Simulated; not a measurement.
# Valence spectra of KClO₃ from ultraviolet to X-rays

KClO₃, trigonal, space group R3m (No. 160); a = 5.824 Å and c = 9.105 Å. Computed with PBEsol (a plane-wave cutoff of 420 eV and 6 × 6 × 6 k-points); the density of states was taken on 10 × 10 × 10 k-points. Each shell's density of states is weighted with its atomic cross section and broadened (Gaussian of 0.3 eV, Lorentzian of 0.1 eV growing by 0.08 eV per eV of depth).

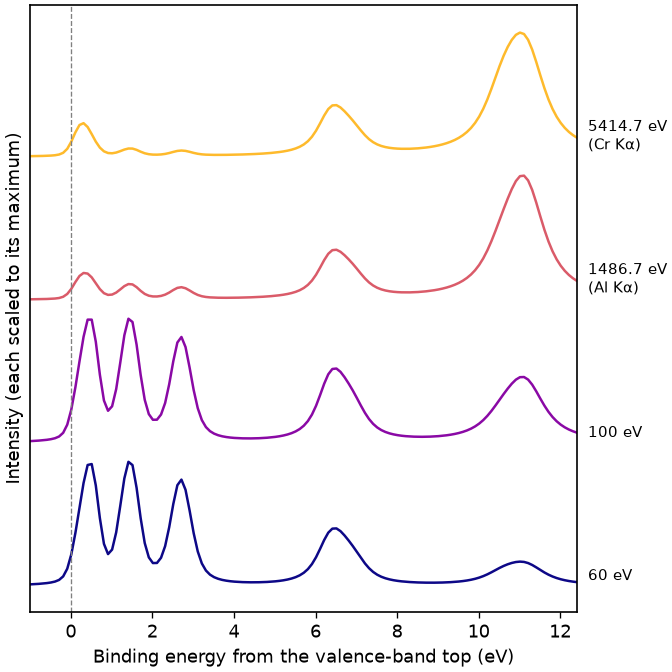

Shares of the plotted intensity:

```
    photon energy  O 2p (%)  K 3p (%)  O 2s (%)  Cl 3s (%)
            60 eV        85         6         5          1
           100 eV        67        17         9          1
1486.7 eV (Al Kα)        10        49        21          9
5414.7 eV (Cr Kα)         4        41        27         20
```

K 3p gives 6 % of the plotted intensity at 60 eV and 41 % at 5414.7 eV. Deeper filled states (mostly O 2s, near 18.9 eV) aren't shown.

Measured spectra hold satellites and a background too, and their peaks are shifted by self-energy effects. Whether KClO₃ takes this structure at room conditions isn't tested here.

The run (SCF, bands and DOS, PBEsol, KClO3, 5 atoms, k-mesh 6×6×6, cutoff 420 eV, dense mesh 10×10×10) took 22 s on 2 threads of Arm Neoverse V2, shared host.
